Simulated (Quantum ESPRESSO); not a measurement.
## ZnS: band edges, effective masses and transport

Wanted: the gap, valleys, effective masses and constant-relaxation-time transport of ZnS.

Main program and level: Quantum ESPRESSO 7.5; DFT PBEsol, scalar-relativistic, plane waves, GBRV ultrasoft pseudopotentials.

**What experiment says.**

For ZnS, sphalerite (zinc blende) (untreated commercial multispectral-grade CVD/HIP polycrystalline window), “On the Surface Hardening of Zinc Sulfide Windows by Gallium Sulfide” (2024, pmc:11595366) gives, by powder X-ray diffraction: lattice constant a (cubic a, untreated; bracketed figure appears to be the next digit …) 5.411 Å [commercial polycrystalline ceramic window; bracketed digit ambiguous (next digit or …].

For ZnS, zincblende (literature value, sample not described, 19 K), “Electronic, vibrational, and thermodynamic properties of ZnS (zincblende and rocksalt structure)” (2009, arxiv:0911.5022) quotes earlier work: band gap (direct gap E0 at Gamma) 3.85 eV [literature value at 19 K; includes electron-phonon renormalization, which the paper puts …].

## 1. The structure

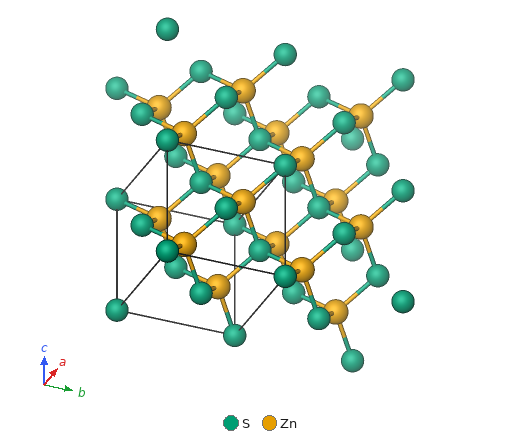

The starting structure, seen from a free direction (sulfur teal, zinc orange). 1×2×2 cells are drawn. This picture shows the conventional cell, with its axes. Bonds to atoms that aren't drawn are left out. Some periodic images of atoms are drawn too.

## 2. A first look on a coarse mesh

A coarse mesh with broad smearing shows cheaply whether there is a gap and how far the cell is from rest. The later settings follow from it.

Input file probe.in:

```
 &control
    calculation='scf',
    prefix='x',
    outdir='./tmp',
    pseudo_dir='./pseudo',
    tprnfor=.true.,
    tstress=.true.,
    verbosity='high',
 /
 &system
    ibrav=0,
    nat=2,
    ntyp=2,
    ecutwfc=45.0,
    ecutrho=270.0,
    occupations='smearing',
    smearing='gaussian',
    degauss=0.01,
 /
 &electrons
    conv_thr=1.0d-07,
    mixing_beta=0.7,
    electron_maxstep=100,
 /
ATOMIC_SPECIES
 S      32.0600  S.upf
 Zn     65.3800  Zn.upf
CELL_PARAMETERS angstrom
     0.000000000    2.705000000    2.705000000
     2.705000000    0.000000000    2.705000000
     2.705000000    2.705000000    0.000000000
ATOMIC_POSITIONS crystal
 S      0.000000000   0.000000000   0.000000000
 Zn     0.250000000   0.250000000   0.250000000
K_POINTS automatic
 6 6 6 0 0 0
```

The run is started by

```
$ OMP_NUM_THREADS=1 mpirun -n 4 pw.x -nk 4 -in probe.in > probe.out
```

What it wrote:

```text
Program PWSCF v.7.5

     This program is part of the open-source Quantum ESPRESSO suite
     for quantum simulation of materials; please cite
         "P. Giannozzi et al., J. Phys.:Condens. Matter 21 395502 (2009);
         "P. Giannozzi et al., J. Phys.:Condens. Matter 29 465901 (2017);
         "P. Giannozzi et al., J. Chem. Phys. 152 154105 (2020);
     in publications or presentations arising from this work. More details at

     Message from routine setup:
     using ibrav=0 with symmetry is DISCOURAGED, use correct ibrav instead

     G-vector sticks info
     --------------------
     sticks:   dense  smooth     PW     G-vecs:    dense   smooth      PW
     Sum         955     649    199                19891    10969    1893

     Using Slab Decomposition

     bravais-lattice index     =            0
     lattice parameter (alat)  =       7.2290  a.u.
     unit-cell volume          =     267.1335 (a.u.)^3
     number of atoms/cell      =            2
     number of atomic types    =            2
     number of electrons       =        26.00
     number of Kohn-Sham states=           17
     kinetic-energy cutoff     =      45.0000  Ry
     charge density cutoff     =     270.0000  Ry
     scf convergence threshold =      1.0E-07
     mixing beta               =       0.7000
     number of iterations used =            8  plain     mixing
     Exchange-correlation= SLA  PW   PSX  PSC
                           (   1   4  10   8   0   0   0)

     celldm(1)=   7.229048  celldm(2)=   0.000000  celldm(3)=   0.000000
     celldm(4)=   0.000000  celldm(5)=   0.000000  celldm(6)=   0.000000

     crystal axes: (cart. coord. in units of alat)
               a(1) = (   0.000000   0.707107   0.707107 )
               a(2) = (   0.707107   0.000000   0.707107 )
               a(3) = (   0.707107   0.707107   0.000000 )

     reciprocal axes: (cart. coord. in units 2 pi/alat)
               b(1) = ( -0.707107  0.707107  0.707107 )
               b(2) = (  0.707107 -0.707107  0.707107 )
               b(3) = (  0.707107  0.707107 -0.707107 )

     PseudoPot. # 1 for S  read from file:
     ./pseudo/S.upf
     Pseudo is Ultrasoft + core correction, Zval =  6.0
     Using radial grid of  907 points,  6 beta functions with:
                l(1) =   0
                l(2) =   0
                l(3) =   1
                l(4) =   1
                l(5) =   2
                l(6) =   2
     Q(r) pseudized with  8 coefficients,  rinner =    1.300   1.300   1.300
                                                       1.300   1.300

     PseudoPot. # 2 for Zn read from file:
     ./pseudo/Zn.upf
     Pseudo is Ultrasoft, Zval = 20.0
     Using radial grid of  943 points,  6 beta functions with:
                l(1) =   0
                l(2) =   0
                l(3) =   1
                l(4) =   1
                l(5) =   2
                l(6) =   2
     Q(r) pseudized with  8 coefficients,  rinner =    1.100   1.100   1.100
                                                       1.100   1.100

     atomic species   valence    mass     pseudopotential
     S                 6.00    32.06000     S ( 1.00)
     Zn               20.00    65.38000     Zn( 1.00)

     24 Sym. Ops. (no inversion) found

                                    s                        frac. trans.

      isym =  1     identity

 cryst.   s( 1) = (     1          0          0      )
                  (     0          1          0      )
                  (     0          0          1      )

 cart.    s( 1) = (  1.0000000 -0.0000000  0.0000000 )
                  ( -0.0000000  1.0000000  0.0000000 )
                  ( -0.0000000  0.0000000  1.0000000 )

      isym =  2     180 deg rotation - cart. axis [0,0,1]

 cryst.   s( 2) = (     0          1         -1      )
                  (     1          0         -1      )
                  (     0          0         -1      )

 cart.    s( 2) = ( -1.0000000  0.0000000  0.0000000 )
                  (  0.0000000 -1.0000000  0.0000000 )
                  (  0.0000000 -0.0000000  1.0000000 )

      isym =  3     180 deg rotation - cart. axis [0,1,0]

 cryst.   s( 3) = (     0         -1          1      )
                  (     0         -1          0      )
                  (     1         -1          0      )

 cart.    s( 3) = ( -1.0000000 -0.0000000 -0.0000000 )
                  (  0.0000000  1.0000000 -0.0000000 )
                  (  0.0000000  0.0000000 -1.0000000 )

      isym =  4     180 deg rotation - cart. axis [1,0,0]

 cryst.   s( 4) = (    -1          0          0      )
                  (    -1          0          1      )
                  (    -1          1          0      )

 cart.    s( 4) = (  1.0000000  0.0000000 -0.0000000 )
                  ( -0.0000000 -1.0000000 -0.0000000 )
                  ( -0.0000000 -0.0000000 -1.0000000 )

      isym =  5     120 deg rotation - cart. axis [-1,-1,-1]

 cryst.   s( 5) = (     0          0          1      )
[...]
cart.    s( 5) = (  0.0000000  1.0000000 -0.0000000 )
[...]
isym =  6     120 deg rotation - cart. axis [-1,1,1]

 cryst.   s( 6) = (     1         -1          0      )
[...]
cart.    s( 6) = ( -0.0000000 -1.0000000 -0.0000000 )
[...]
isym =  7     120 deg rotation - cart. axis [1,1,-1]

 cryst.   s( 7) = (    -1          1          0      )
[...]
cart.    s( 7) = ( -0.0000000  1.0000000  0.0000000 )
[...]
isym =  8     120 deg rotation - cart. axis [1,-1,1]

 cryst.   s( 8) = (     0          0         -1      )
[...]
cart.    s( 8) = (  0.0000000 -1.0000000  0.0000000 )
[...]
isym =  9     120 deg rotation - cart. axis [1,1,1]

 cryst.   s( 9) = (     0          1          0      )
[...]
cart.    s( 9) = ( -0.0000000  0.0000000  1.0000000 )
[...]
isym = 10     120 deg rotation - cart. axis [-1,1,-1]

 cryst.   s(10) = (    -1          0          1      )
[...]
cart.    s(10) = (  0.0000000 -0.0000000  1.0000000 )
[...]
isym = 11     120 deg rotation - cart. axis [1,-1,-1]

 cryst.   s(11) = (     1          0         -1      )
[...]
cart.    s(11) = (  0.0000000  0.0000000 -1.0000000 )
[...]
isym = 12     120 deg rotation - cart. axis [-1,-1,1]

 cryst.   s(12) = (     0         -1          0      )
[...]
cart.    s(12) = ( -0.0000000 -0.0000000 -1.0000000 )
[...]
1.0000   1.0000   1.0000   1.0000   1.0000   0.0000   0.0000   0.0000
     0.0000

          k = 0.2357 0.2357-0.2357 (  1362 PWs)   bands (ev):

  -117.9651 -72.2947 -72.2946 -72.2946  -5.8543   0.3409   0.3409   0.4035
     0.7550   0.7550   2.6783   5.9289   5.9289   9.9125  13.5276  13.5276
    14.2730

     occupation numbers
     1.0000   1.0000   1.0000   1.0000   1.0000   1.0000   1.0000   1.0000
     1.0000   1.0000   1.0000   1.0000   1.0000   0.0000   0.0000   0.0000
     0.0000

          k =-0.3536-0.3536 0.3536 (  1380 PWs)   bands (ev):

  -117.9651 -72.2948 -72.2947 -72.2947  -5.5836   0.3616   0.3616   0.7734
     0.7734   0.9424   1.2676   5.7355   5.7355   9.7854  13.4079  13.4079
    15.2827

     occupation numbers
     1.0000   1.0000   1.0000   1.0000   1.0000   1.0000   1.0000   1.0000
     1.0000   1.0000   1.0000   1.0000   1.0000   0.0000   0.0000   0.0000
     0.0000

          k = 0.2357 0.0000-0.0000 (  1371 PWs)   bands (ev):

[...]
13.9439

     occupation numbers
[...]
0.0000

          k = 0.3536 0.1179-0.1179 (  1360 PWs)   bands (ev):

[...]
14.5768

     occupation numbers
[...]
0.0000

          k =-0.2357-0.4714 0.4714 (  1356 PWs)   bands (ev):

[...]
14.8564

     occupation numbers
[...]
0.0000

          k =-0.1179-0.3536 0.3536 (  1355 PWs)   bands (ev):

[...]
14.4748

     occupation numbers
[...]
0.0000

          k = 0.0000-0.2357 0.2357 (  1366 PWs)   bands (ev):

[...]
occupation numbers
[...]
k = 0.4714 0.0000-0.0000 (  1351 PWs)   bands (ev):

[...]
occupation numbers
[...]
k =-0.1179-0.5893 0.5893 (  1358 PWs)   bands (ev):

[...]
occupation numbers
[...]
k =-0.0000-0.4714 0.4714 (  1360 PWs)   bands (ev):

[...]
occupation numbers
[...]
k =-0.7071 0.0000 0.0000 (  1362 PWs)   bands (ev):

[...]
18.4286

     occupation numbers
[...]
0.0000

          k =-0.2357-0.4714 0.7071 (  1360 PWs)   bands (ev):

[...]
16.0973

     occupation numbers
[...]
0.0000

          k =-0.1179-0.3536 0.5893 (  1372 PWs)   bands (ev):

  -117.9651 -72.2948 -72.2947 -72.2947  -5.3465   0.3779   0.4660   0.6890
     0.7329   1.0550   1.8844   3.7657   4.7083  11.8453  12.3939  14.0918
    15.9062

     occupation numbers
     1.0000   1.0000   1.0000   1.0000   1.0000   1.0000   1.0000   1.0000
     1.0000   1.0000   1.0000   1.0000   1.0000   0.0000   0.0000   0.0000
     0.0000

          k =-0.7071 0.2357 0.0000 (  1368 PWs)   bands (ev):

  -117.9651 -72.2948 -72.2947 -72.2947  -5.2623   0.3343   0.5389   0.6263
     0.7660   1.0963   1.9925   3.9510   3.9817  11.3035  11.8574  15.4633
    15.4731

     occupation numbers
     1.0000   1.0000   1.0000   1.0000   1.0000   1.0000   1.0000   1.0000
     1.0000   1.0000   1.0000   1.0000   1.0000   0.0000   0.0000   0.0000
     0.0000

     the Fermi energy is     7.8340 ev

!    total energy              =    -485.37088364 Ry
     estimated scf accuracy    <       0.00000006 Ry
     smearing contrib. (-TS)   =      -0.00000000 Ry
     internal energy E=F+TS    =    -485.37088364 Ry

     The total energy is F=E-TS. E is the sum of the following terms:
     one-electron contribution =    -454.99837902 Ry
     hartree contribution      =     234.10896507 Ry
     xc contribution           =     -50.12415538 Ry
     ewald contribution        =    -214.35731431 Ry

     convergence has been achieved in   6 iterations

     Forces acting on atoms (cartesian axes, Ry/au):

     atom    1 type  1   force =    -0.00000000   -0.00000000    0.00000000
     atom    2 type  2   force =     0.00000000    0.00000000    0.00000000
     The non-local contrib.  to forces
     atom    1 type  1   force =     0.00000000    0.00000000   -0.00000000
     atom    2 type  2   force =    -0.00000000   -0.00000000    0.00000000
     The ionic contribution  to forces
     atom    1 type  1   force =     0.00000000    0.00000000    0.00000000
     atom    2 type  2   force =     0.00000000   -0.00000000    0.00000000
     The local contribution  to forces
     atom    1 type  1   force =     0.00000000   -0.00000000    0.00000000
     atom    2 type  2   force =    -0.00000000   -0.00000000   -0.00000000
     The core correction contribution to forces
     atom    1 type  1   force =    -0.00000000   -0.00000000    0.00000000
     atom    2 type  2   force =     0.00000000    0.00000000    0.00000000
     The Hubbard contrib.    to forces
     atom    1 type  1   force =     0.00000000    0.00000000    0.00000000
     atom    2 type  2   force =     0.00000000    0.00000000    0.00000000
     The SCF correction term to forces
     atom    1 type  1   force =     0.00000000    0.00000000    0.00000000
     atom    2 type  2   force =     0.00000000   -0.00000000    0.00000000

     Total force =     0.000000     Total SCF correction =     0.000000

     Computing stress (Cartesian axis) and pressure

          total   stress  (Ry/bohr**3)                   (kbar)     P=      -27.09
  -0.00018418   0.00000000  -0.00000000          -27.09        0.00       -0.00
   0.00000000  -0.00018418  -0.00000000            0.00      -27.09       -0.00
   0.00000000   0.00000000  -0.00018418            0.00        0.00      -27.09

     kinetic stress (kbar)  17618.83     -0.00     -0.00
                               -0.00  17618.83      0.00
                               -0.00      0.00  17618.83

     local   stress (kbar) -13707.84     -0.00      0.00
                               -0.00 -13707.84      0.00
                                0.00      0.00 -13707.84

     nonloc. stress (kbar)    744.08     -0.00     -0.00
                               -0.00    744.08     -0.00
                               -0.00     -0.00    744.08

     hartree stress (kbar)  42973.04      0.00      0.00
                                0.00  42973.04      0.00
                                0.00      0.00  42973.04

     exc-cor stress (kbar)  -6156.34     -0.00      0.00
                               -0.00  -6156.34      0.00
                                0.00      0.00  -6156.34

     corecor stress (kbar)  -2151.44      0.00     -0.00
                                0.00  -2151.44     -0.00
                               -0.00     -0.00  -2151.44

     ewald   stress (kbar) -39347.42      0.00     -0.00
                                0.00 -39347.42      0.00
                               -0.00      0.00 -39347.42

     hubbard stress (kbar)      0.00      0.00      0.00
                                0.00      0.00      0.00
                                0.00      0.00      0.00

     DFT-D   stress (kbar)      0.00      0.00      0.00
[...]
XDM     stress (kbar)      0.00      0.00      0.00
[...]
dft-nl  stress (kbar)      0.00      0.00      0.00
                                0.00      0.00      0.00
                                0.00      0.00      0.00

     TS-vdW  stress (kbar)      0.00      0.00      0.00
                                0.00      0.00      0.00
                                0.00      0.00      0.00

     MDB     stress (kbar)      0.00      0.00      0.00
                                0.00      0.00      0.00
                                0.00      0.00      0.00

     3D-RISM stress (kbar)      0.00      0.00      0.00
                                0.00      0.00      0.00
                                0.00      0.00      0.00

     Writing all to output data dir ./tmp/x.save/ :
     XML data file, charge density, pseudopotentials, collected wavefunctions

   JOB DONE.
```

Elapsed: 2.7 s, on 4 MPI ranks of Arm Neoverse V1, shared host; peak memory 0.08 GiB; 10 s of CPU time.

This step gave:

| Property | Result |
| --- | --- |
| free energy | -6603.8073 eV |
| energy per atom | -3301.9036 eV |
| volume per atom | 19.79 Å³ |
| pressure | -2.709 GPa |
| gap on the ground-state mesh | 1.952 eV |

The cell starts stretched (-2.7 GPa), and the mesh shows a gap of 1.95 eV.

[end of part 1 of 5]

[Launcher and loader lines and one remark on files are left out of these logs.]

[Logs are printed without paths, hosts, clocks, repeated set-up lines and the standing remarks that a program may print on its own settings, such as how far it seeks lower states.]

[Hosts, paths, dates, database ids (printed as entryN), source tags and the programs' standing remarks are cut or masked in the printed files.]
